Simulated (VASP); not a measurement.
# Band structure of SnSe, by element

SnSe (space group Fm3̄m, No. 225), with a = 6.020 Å. Calculated in VASP with the LDA functional (a plane-wave cutoff of 350 eV and 6 × 6 × 6 k-points). The size of the dots shows how much of each state lies on each element, as shares of the weight projected on atoms.

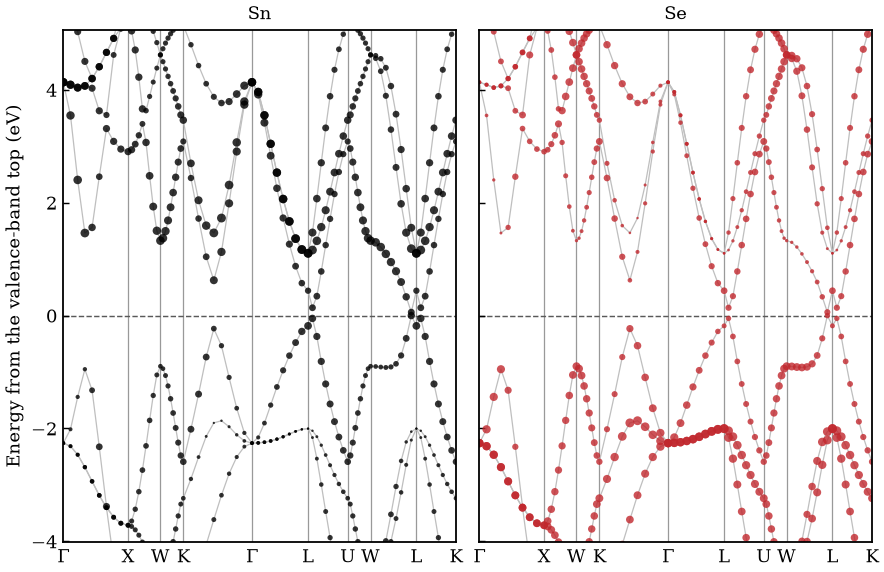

At the valence-band top, between L and W (about 11 % of the way from L), 65 % of the weight lies on Sn and 35 % on Se. At the conduction-band bottom, between L and W (about 11 % of the way from L), 56 % of the weight lies on Sn and 44 % on Se. Both band edges lie between L and W (about 11 % of the way from L) on this path. The smallest gap on the path, 0.06 eV, is a vertical one to within 0.01 eV. No spin–orbit coupling is included, which for Sn changes the bands noticeably.

The run (VASP, SCF and bands, LDA, SnSe, 2 atoms, k-mesh 6×6×6, cutoff 350 eV) took 7.8 s on 4 MPI ranks of Intel Xeon 6975P-C (Granite Rapids), shared host.
